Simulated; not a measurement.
**Ni3Pt: magnetic states**

The task, for Ni3Pt: find which magnetic order is lowest, then compute exchange couplings.

Program: an electronic-structure code. Level of theory: DFT PBE, scalar-relativistic, plane waves, PAW. These are calculated values, not measurements.

1 further run of the same task is left out (it didn't finish).

## Step 1: The structure to begin with

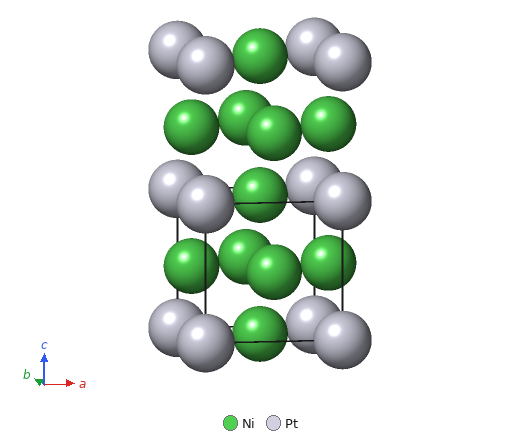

The starting structure, seen slightly off an axis (nickel green, platinum light grey). 1×1×2 cells are drawn. Atoms on the faces are drawn again on the opposite ones.

Coordinates:

```
Ni Pt
1.0
     3.62457    0.00000    0.00000
     0.00000    3.62457    0.00000
     0.00000    0.00000    3.62457
Ni Pt
3 1
Cartesian
  1.8123 0.0000 1.8123
  0.0000 1.8123 1.8123
  1.8123 1.8123 0.0000
  0.0000 0.0000 0.0000
```

The structure comes from the Materials Project (structure only); it is used as listed.

## Step 2: The base input

input.yaml reads:

```yaml
crystal:
  lattice:
    - [3.62456679, 0.0, 0.0]
    - [0.0, 3.62456679, 0.0]
    - [0.0, 0.0, 3.62456679]
  atoms:
    - { symbol: Ni, position: [0.5, 0.0, 0.5], spin: 0.84 }
    - { symbol: Ni, position: [0.0, 0.5, 0.5], spin: 0.84 }
    - { symbol: Ni, position: [0.5, 0.5, 0.0], spin: 0.84 }
    - { symbol: Pt, position: [0.0, 0.0, 0.0], spin: 0.39 }
basis:
  ecutwfc: 420
kpoints:
  mp_grid: { grid: [12, 12, 12] }
hamiltonian:
  xc: pbe
scf:
  occupations: { method: gaussian, width: 0.1 }
output:
  forces: true
  stress: true
  eigenvalues: true
  populations: true
magnetization:
  spin_polarized: true
```

It was run beforehand and gave: -7510.6084 eV/atom at zero smearing, pressure 5.67 GPa, largest force 0.000 eV/Å, no gap on the mesh, site moments Ni +0.73 (×3), Pt +0.35 μB, in 11 SCF cycles and 33 s.

## Step 3: Relaxing from the start: no spin polarisation

input.yaml reads:

```yaml
crystal:
  lattice:
    - [3.62456679, 0.0, 0.0]
    - [0.0, 3.62456679, 0.0]
    - [0.0, 0.0, 3.62456679]
  atoms:
    - { symbol: Ni, position: [0.5, 0.0, 0.5] }
    - { symbol: Ni, position: [0.0, 0.5, 0.5] }
    - { symbol: Ni, position: [0.5, 0.5, 0.0] }
    - { symbol: Pt, position: [0.0, 0.0, 0.0] }
basis:
  ecutwfc: 420
kpoints:
  mp_grid: { grid: [12, 12, 12] }
hamiltonian:
  xc: pbe
scf:
  occupations: { method: gaussian, width: 0.1 }
  lower_state_search: "off"
output:
  forces: true
  stress: true
  eigenvalues: true
relax:
  adjacent_minimum: "off"
  f_tol: 0.01
  max_steps: 60
  cell: { stress_tol: 0.05 }
```

What it wrote:

```text
Warning: RAYON_NUM_THREADS=2 ignored (pool sized by the plan → 2); use --threads N
Engine: dft, aarch64-unknown-linux-gnu
Pseudopotentials: kind: paw
Pseudopotential: Ni, paw, valence charge 18, recommended cutoff 420 eV (normal), Ni.paw
Pseudopotential: Pt, paw, valence charge 18, recommended cutoff 420 eV (normal), Pt.paw
Functional definition: PBE
  parameter kappa = 0.804
  parameter beta = 0.06672455060314922
  exchange = pbe_x(kappa = kappa, mu = beta*pi^2/3)
  correlation = pbe_c(beta = beta)
Crystal: 4 atoms, lattice volume = 47.618 Å³
Basis set: ecut = 420 eV, 925 PW (Γ), exchange–correlation on 50×50×50 points (8 copies of the dense FFT grid, shifted against one another)
Bands: 44, of which v1, the nominal top of the filled ones, is band 36 counted from 1 (35 counted from 0)
Symmetry: 48 space group operations
Space group: Pm-3m (ITA 221), of the structure as read, at distance tolerance 3.6e-5 Å
k-points: 84 of 1728
Non-local potential: Ni, projectors of the file, l = 0: 3, l = 1: 2, l = 2: 3, l = 3: 1
Non-local potential: Pt, projectors of the file, l = 0: 3, l = 1: 2, l = 2: 2, l = 3: 1
PAW form: soft (Blöchl's): semilocal exchange-correlation on the pseudo side does not see the compensation charge
PAW one-centre angular grid: Ni, 590 points (default); XC on 64 Gauss nodes
PAW one-centre angular grid: Pt, 590 points (default); XC on 64 Gauss nodes
Initial density: superposition of atomic densities (neutral atoms: chi_scale 0, normalization atom), corrected by the library's trained network
Initial wavefunctions: pseudopotential atomic-orbital guess
Functional: x = pbe(κ = 0.804, μ = 0.2195149727645171), c = pbe(β = 0.06672455060314922)
SCF iter   1: F=—  HF=-30042.336417 eV  |F-HF|=—  |Δ(HF+E_count)|=         —  Δρ=5.36e-3  dr2=6.58e-3  ethr=1.77e-3  ⟨swp⟩=5.5  Hψ=11818  notcnv=0  defer=59
preconditioner: auto → Kerker (q_TF=auto, 2.923 Å⁻¹)  [metal: Δε(μ)=0.003 eV  Ē_g=8.427 eV  σ=0.100 eV  W_gap=0.02  n_scr=18 (ndim 8)  ℏωp=34.0 eV  f_vac=0.000  D(μ)=11.10/eV (n_scr^D=250)]
SCF iter   2: F=—  HF=-30042.337436 eV  |F-HF|=—  |Δ(HF+E_count)|=   1.02e-3  Δρ=2.72e-3  dr2=1.79e-3  ethr=9.14e-6  ⟨swp⟩=2.1  Hψ=7247  notcnv=0  defer=61
SCF iter   3: F=—  HF=-30042.337311 eV  |F-HF|=—  |Δ(HF+E_count)|=   1.24e-4  Δρ=4.55e-4  dr2=1.05e-4  ethr=2.49e-6  ⟨swp⟩=2.3  Hψ=4556  notcnv=0  defer=61
SCF iter   4: F=—  HF=-30042.337299 eV  |F-HF|=—  |Δ(HF+E_count)|=   1.26e-5  Δρ=1.71e-4  dr2=1.38e-5  ethr=1.46e-7  ⟨swp⟩=2.0  Hψ=4808  notcnv=0  defer=61
SCF iter   5: F=—  HF=-30042.337300 eV  |F-HF|=—  |Δ(HF+E_count)|=   1.24e-6  Δρ=6.20e-5  dr2=2.29e-6  ethr=1.92e-8  ⟨swp⟩=2.1  Hψ=5621  notcnv=0  defer=61
SCF iter   6: F=—  HF=-30042.337300 eV  |F-HF|=—  |Δ(HF+E_count)|=   5.59e-7  Δρ=1.59e-5  dr2=1.49e-7  ethr=3.18e-9  ⟨swp⟩=2.3  Hψ=5264  notcnv=0  defer=61
SCF iter   7: F=-30042.337300 eV  HF=-30042.337300 eV  |F-HF|=4.60e-9  |Δ(HF+E_count)|=   1.88e-8  Δρ=6.25e-6  dr2=9.25e-9  ethr=1.39e-10  ⟨swp⟩=7.9  Hψ=15202  notcnv=0
SCF 1 converged in 7 iterations: F = -30042.337300 eV  dr2 = 9.25e-9
relax step   1: F+E_penalty+E_count = -30042.33729950 eV  Δ(F+E_penalty+E_count) = +0.000e0 eV  max|allowed force component| = 6.271e-29 eV/Å  Δτ_max = 0.0000 Å  P = +3.584 GPa  Ω = 47.618 Å³  (7 SCF iters, dr2 threshold 1.00e-7 eV, accepted)
Crystal: 4 atoms, lattice volume = 48.245 Å³
Basis set: ecut = 420 eV, 949 PW (Γ), exchange–correlation on 50×50×50 points (8 copies of the dense FFT grid, shifted against one another)
Initial density: handed on by an earlier stage of this run
Initial wavefunctions: those handed on with the density
iter 1 solved again at ethr=2.36e-5 eV; its pass at ethr=3.10e-3 eV (dr2=1.70e-2 eV) is discarded
SCF iter   1: F=—  HF=-30042.347357 eV  |F-HF|=—  |Δ(HF+E_count)|=         —  Δρ=4.62e-3  dr2=1.71e-2  ethr=2.36e-5  ⟨swp⟩=1.0  Hψ=15193  notcnv=0
preconditioner: auto → Kerker (q_TF=auto, 2.917 Å⁻¹)  [metal: Δε(μ)=0.000 eV  Ē_g=8.319 eV  σ=0.100 eV  W_gap=0.00  n_scr=18 (ndim 8)  ℏωp=33.8 eV  f_vac=0.000  D(μ)=11.99/eV (n_scr^D=250)]
SCF iter   2: F=—  HF=-30042.345888 eV  |F-HF|=—  |Δ(HF+E_count)|=   1.47e-3  Δρ=2.20e-3  dr2=4.73e-3  ethr=2.36e-5  ⟨swp⟩=1.0  Hψ=3696  notcnv=0
SCF iter   3: F=—  HF=-30042.345289 eV  |F-HF|=—  |Δ(HF+E_count)|=   5.99e-4  Δρ=5.62e-4  dr2=2.20e-4  ethr=6.57e-6  ⟨swp⟩=1.1  Hψ=3723  notcnv=0
SCF iter   4: F=—  HF=-30042.345255 eV  |F-HF|=—  |Δ(HF+E_count)|=   3.33e-5  Δρ=2.10e-4  dr2=1.54e-5  ethr=3.06e-7  ⟨swp⟩=1.2  Hψ=3744  notcnv=0
SCF iter   5: F=—  HF=-30042.345251 eV  |F-HF|=—  |Δ(HF+E_count)|=   4.64e-6  Δρ=4.77e-5  dr2=1.76e-6  ethr=2.14e-8  ⟨swp⟩=2.0  Hψ=6065  notcnv=0
SCF iter   6: F=-30042.345250 eV  HF=-30042.345250 eV  |F-HF|=1.22e-7  |Δ(HF+E_count)|=   3.09e-7  Δρ=1.68e-5  dr2=1.46e-7  ethr=5.56e-10  ⟨swp⟩=5.2  Hψ=15474  notcnv=0
SCF 2 converged in 6 iterations: F = -30042.345250 eV  dr2 = 1.46e-7
relax step   2: F+E_penalty+E_count = -30042.34525020 eV  Δ(F+E_penalty+E_count) = -7.951e-3 eV  max|allowed force component| = 1.463e-29 eV/Å  Δτ_max = 0.0000 Å  P = +0.652 GPa  Ω = 48.245 Å³  energy of the carried Pulay correction = -2.626e-4 eV  (6 SCF iters, dr2 threshold 4.00e-7 eV, accepted)
Crystal: 4 atoms, lattice volume = 48.386 Å³
iter 1 solved again at ethr=1.14e-6 eV; its pass at ethr=3.10e-3 eV (dr2=8.21e-4 eV) is discarded
SCF iter   1: F=—  HF=-30042.345595 eV  |F-HF|=—  |Δ(HF+E_count)|=         —  Δρ=1.02e-3  dr2=8.53e-4  ethr=1.14e-6  ⟨swp⟩=2.1  Hψ=13672  notcnv=0
preconditioner: auto → Kerker (q_TF=auto, 2.915 Å⁻¹)  [metal: Δε(μ)=0.001 eV  Ē_g=8.311 eV  σ=0.100 eV  W_gap=0.01  n_scr=18 (ndim 8)  ℏωp=33.8 eV  f_vac=0.000  D(μ)=11.75/eV (n_scr^D=250)]
SCF iter   2: F=—  HF=-30042.345529 eV  |F-HF|=—  |Δ(HF+E_count)|=   6.59e-5  Δρ=4.92e-4  dr2=2.40e-4  ethr=1.14e-6  ⟨swp⟩=1.0  Hψ=3696  notcnv=0
SCF iter   3: F=—  HF=-30042.345488 eV  |F-HF|=—  |Δ(HF+E_count)|=   4.06e-5  Δρ=1.24e-4  dr2=1.07e-5  ethr=3.34e-7  ⟨swp⟩=1.1  Hψ=3748  notcnv=0
SCF iter   4: F=—  HF=-30042.345487 eV  |F-HF|=—  |Δ(HF+E_count)|=   1.29e-6  Δρ=4.81e-5  dr2=8.12e-7  ethr=1.49e-8  ⟨swp⟩=1.4  Hψ=3881  notcnv=0
iter 5 did not close the SCF: its close was put off for the readings that it lacked (scf_convergence_deferred on its scf_iter line)
SCF iter   5: F=-30042.345487 eV  HF=-30042.345487 eV  |F-HF|=7.01e-8  |Δ(HF+E_count)|=   2.39e-7  Δρ=1.15e-5  dr2=1.03e-7  ethr=1.13e-9  ⟨swp⟩=2.0  Hψ=6044  notcnv=0
SCF iter   6: F=-30042.345487 eV  HF=-30042.345487 eV  |F-HF|=5.95e-9  |Δ(HF+E_count)|=   1.70e-8  Δρ=3.94e-6  dr2=8.94e-9  ethr=1.43e-10  ⟨swp⟩=2.4  Hψ=12273  notcnv=0
SCF 3 converged in 6 iterations: F = -30042.345487 eV  dr2 = 8.94e-9
relax step   3: F+E_penalty+E_count = -30042.34548669 eV  Δ(F+E_penalty+E_count) = -2.365e-4 eV  max|allowed force component| = 1.479e-29 eV/Å  Δτ_max = 0.0000 Å  P = +0.019 GPa  Ω = 48.386 Å³  energy of the carried Pulay correction = -3.214e-4 eV  (6 SCF iters, dr2 threshold 4.00e-7 eV, accepted)
Initial wavefunctions: pseudopotential atomic-orbital guess (no wavefunctions were taken with the density)
iter 1 solved again at ethr=6.28e-8 eV; its pass at ethr=3.10e-3 eV (dr2=4.52e-5 eV) is discarded
SCF iter   1: F=—  HF=-30042.345147 eV  |F-HF|=—  |Δ(HF+E_count)|=         —  Δρ=7.60e-4  dr2=5.89e-6  ethr=6.28e-8  ⟨swp⟩=3.1  Hψ=22824  notcnv=0
preconditioner: auto → Kerker (q_TF=auto, 2.915 Å⁻¹)  [metal: Δε(μ)=0.002 eV  Ē_g=8.292 eV  σ=0.100 eV  W_gap=0.01  n_scr=18 (ndim 8)  ℏωp=33.8 eV  f_vac=0.000  D(μ)=11.67/eV (n_scr^D=250)]
SCF iter   2: F=—  HF=-30042.345614 eV  |F-HF|=—  |Δ(HF+E_count)|=   4.67e-4  Δρ=3.88e-4  dr2=1.59e-6  ethr=8.18e-9  ⟨swp⟩=1.0  Hψ=3697  notcnv=0
SCF iter   3: F=—  HF=-30042.345782 eV  |F-HF|=—  |Δ(HF+E_count)|=   1.68e-4  Δρ=5.57e-6  dr2=2.66e-9  ethr=2.21e-9  ⟨swp⟩=1.0  Hψ=3704  notcnv=0
SCF iter   4: F=—  HF=-30042.345782 eV  |F-HF|=—  |Δ(HF+E_count)|=   1.97e-8  Δρ=1.16e-6  dr2=3.00e-10  ethr=3.69e-12  ⟨swp⟩=2.1  Hψ=6869  notcnv=0
SCF iter   5: F=—  HF=-30042.345782 eV  |F-HF|=—  |Δ(HF+E_count)|=  3.49e-10  Δρ=9.58e-7  dr2=2.82e-10  ethr=1.00e-12  ⟨swp⟩=2.2  Hψ=5031  notcnv=0
SCF iter   6: F=-30042.345782 eV  HF=-30042.345782 eV  |F-HF|=3.64e-12  |Δ(HF+E_count)|=  3.64e-12  Δρ=2.21e-7  dr2=1.12e-11  ethr=1.00e-12  ⟨swp⟩=3.2  Hψ=14089  notcnv=0
SCF 4 converged in 6 iterations: F = -30042.345782 eV  dr2 = 1.12e-11
relax step   4: F+E_penalty+E_count = -30042.34578240 eV  Δ(F+E_penalty+E_count) = -2.957e-4 eV  max|allowed force component| = 2.531e-29 eV/Å  Δτ_max = 0.0000 Å  P = +0.007 GPa  Ω = 48.386 Å³  stress off target by 7.32e-3 GPa  SCF on the basis re-selected at this cell (its energy is not comparable with the rows above)  (6 SCF iters)
basis re-selected at this cell: Δ(F+E_penalty+E_count) = -2.957e-4 eV, ΔP = -0.012 GPa vs the last step (what re-selecting the basis moved, of the pressure what is left beyond the Pulay correction that the steps carried, after the strain that the cell walked since its last selection, with what the two solves' SCF thresholds leave and, on support functions, any second-order correction that the steps lacked; it is no measure of the basis error at this ecutwfc). This SCF's stress stands 7.32e-3 GPa from its target on what of the cell is left free (relax.cell.stress_tol is 5.00e-2 GPa) and its largest allowed force component is 2.53e-29 eV/Å (relax.f_tol is 1.00e-2 eV/Å): within both
SCF converged after 6 iterations
Free energy (F): -30042.345782 eV
Harris-Foulkes:  -30042.345782 eV  (|F-HF|=3.64e-12)
Internal energy: -30042.287447 eV  (E = F + TS)
E sigma→0 (E₀):  -30042.316615 eV
Entropy (-TS):   -0.058335 eV (-14.584 meV/atom)
Fermi energy:    19.385469 eV
--- Per-component energies (eV) ---
  E_band       = -975.393241
  E_kinetic    = 1484.327631
  E_local      = -12000.301237  (includes V_loc(G=0)·N_el)
  E_nonlocal   = 2110.966422
  E_hartree    = 4966.049177
  E_xc         = -516.014488
  E_vxc        = -630.669232  (∫ρ·V_xc dr)
  E_paw        = -14347.036599  (= ΣΔE_a)
  E_vpaw       = -1871.816561  (= ΣTr[D̂ρ^β])
  E_aug_tail   = 0.001524  (compensation charges beyond the density's cutoff)
  E_ewald      = -11740.279877
  E_smearing   = -0.058335  (= −TS)
  E_closure    = -0.000000  (closes the sum)
  Σ components = -30042.345782   (vs F -30042.345782, Δ=0.00e0)
--- Forces (eV/Å), atoms counted from 1 ---
  atom   1  Ni     0.00000000     0.00000000     0.00000000
  atom   2  Ni     0.00000000    -0.00000000     0.00000000
  atom   3  Ni    -0.00000000    -0.00000000     0.00000000
  atom   4  Pt    -0.00000000     0.00000000     0.00000000
  max |Σ_I F_I| component: 4.18e-29 eV/Å
--- Stress (GPa, compression-positive) ---
        0.007316       0.000000      -0.000000
       -0.000000       0.007316      -0.000000
       -0.000000      -0.000000       0.007316
  P = ⅓ Tr σ = 0.0073 GPa (0.073 kbar)
--- Band table (eV; the first three rows and the last of 84) ---
  k-point 0: bands = ["-83.5704", "-83.5493", "-83.5493", "-79.2037", "-44.0201", "-44.0201", "-44.0201", "-43.9851", "-43.9851", "-43.9851", "-43.8658", "-43.8658", "-43.8658", "-33.4088", "-33.4088", "-33.4088", "10.0689", "13.6137", "13.6137", "14.6471", "14.6471", "14.6471", "15.4083", "17.3748", "17.3748", "17.3748", "18.5350", "18.5350", "19.1627", "19.4106", "19.4106", "19.4106", "19.4868", "19.4868", "19.8623", "19.8623", "19.8623", "21.6487", "21.6487", "21.6487", "27.7373", "29.6707", "29.6707", "31.8841"]
  k-point 1: bands = ["-83.5700", "-83.5496", "-83.5493", "-79.2037", "-44.0193", "-44.0193", "-44.0190", "-43.9854", "-43.9854", "-43.9852", "-43.8670", "-43.8663", "-43.8663", "-33.4096", "-33.4089", "-33.4089", "10.1605", "13.6556", "13.6644", "14.6726", "14.6788", "14.6788", "15.4344", "17.3405", "17.3987", "17.3987", "18.4993", "18.5480", "19.1332", "19.2411", "19.2411", "19.4107", "19.4320", "19.4518", "19.6432", "19.6432", "19.8609", "21.2211", "22.0551", "22.0551", "27.9624", "29.5870", "30.0058", "31.8266"]
  k-point 2: bands = ["-83.5691", "-83.5505", "-83.5493", "-79.2037", "-44.0170", "-44.0170", "-44.0158", "-43.9862", "-43.9862", "-43.9854", "-43.8703", "-43.8678", "-43.8678", "-33.4118", "-33.4091", "-33.4091", "10.4305", "13.7747", "13.7997", "14.7457", "14.7725", "14.7725", "15.5093", "17.2432", "17.4684", "17.4684", "18.3942", "18.5863", "18.7176", "18.7176", "19.0366", "19.2725", "19.3634", "19.3868", "19.3868", "19.4109", "19.8574", "20.2452", "22.9014", "22.9014", "28.2733", "29.3613", "31.0230", "31.6386"]
  k-point 83: bands = ["-83.5562", "-83.5562", "-83.5562", "-79.2036", "-44.0382", "-44.0382", "-44.0382", "-43.9714", "-43.9500", "-43.9500", "-43.9500", "-43.8428", "-43.8428", "-33.4155", "-33.4155", "-33.4155", "13.6419", "13.6419", "13.6419", "14.5948", "16.3156", "16.3156", "17.3239", "17.3239", "17.3239", "17.5287", "17.5287", "17.5287", "18.9933", "19.1392", "19.1392", "19.1392", "19.2205", "19.2205", "19.2205", "19.4427", "19.4427", "19.5157", "19.5157", "19.5157", "24.1032", "26.0231", "26.0231", "26.0231"]
--- Relaxed structure (3 steps of the walk, 3 accepted, 1 SCFs on fresh bases) ---
  F+E_penalty+E_count = -30042.34578240 eV   max|allowed force component| = 2.531e-29 eV/Å   (the final SCF, on the basis selected at the relaxed cell)
  cell:  # Å, volume = 48.3865 Å³
    - [3.6439686409143355, 6.82100188637146e-35, -1.1234591342258874e-34]
    - [6.82100188637146e-35, 3.6439686409143355, 0.0]
    - [1.6049416203226965e-35, 0.0, 3.6439686409143355]
  atoms:
    - { symbol: Ni, position: [0.5, 5.361975943428702e-37, 0.5] }
    - { symbol: Ni, position: [-1.176175368271588e-36, 0.5, 0.5] }
    - { symbol: Ni, position: [0.5, 0.5, -4.843075045733386e-37] }
    - { symbol: Pt, position: [-8.99428222730011e-37, -1.4010324239540128e-36, 6.918678636272978e-38] }
```

It took 37 s on 2 threads of an Arm CPU, shared host; peak memory 0.56 GiB.

Step by step:

| step | E - E(step 1) (eV/cell) | largest force component (eV/Å) | pressure (GPa) | volume (Å³) |
| --- | --- | --- | --- | --- |
| 1 | 0.0000 | 0.0000 | 3.58 | 47.62 |
| 2 | -0.0080 | 0.0000 | 0.65 | 48.24 |
| 3 | -0.0082 | 0.0000 | 0.02 | 48.39 |
| 4 | -0.0085 | 0.0000 | 0.01 | 48.39 |

Step 1 is the start. Step 4 repeats the geometry before it on a plane-wave basis chosen anew for that cell, so its energy need not be comparable with the rows above.

|  | before | after | change |
| --- | --- | --- | --- |
| a (Å) | 3.625 | 3.644 | +0.5 % |
| b (Å) | 3.625 | 3.644 | +0.5 % |
| c (Å) | 3.625 | 3.644 | +0.5 % |
| volume (Å³/atom) | 11.90 | 12.10 | +1.6 % |
| shortest distance (Å) | 2.563 | 2.577 | +0.5 % |
| space group (0.01 Å) | Pm-3m | Pm-3m | same |

The run keeps the 48 symmetry operations of the start, so it could not have lowered the symmetry.

Result: -7510.5792 eV/atom at zero smearing, volume 12.10 Å³/atom and no gap on the mesh.

[end of part 1 of 4]
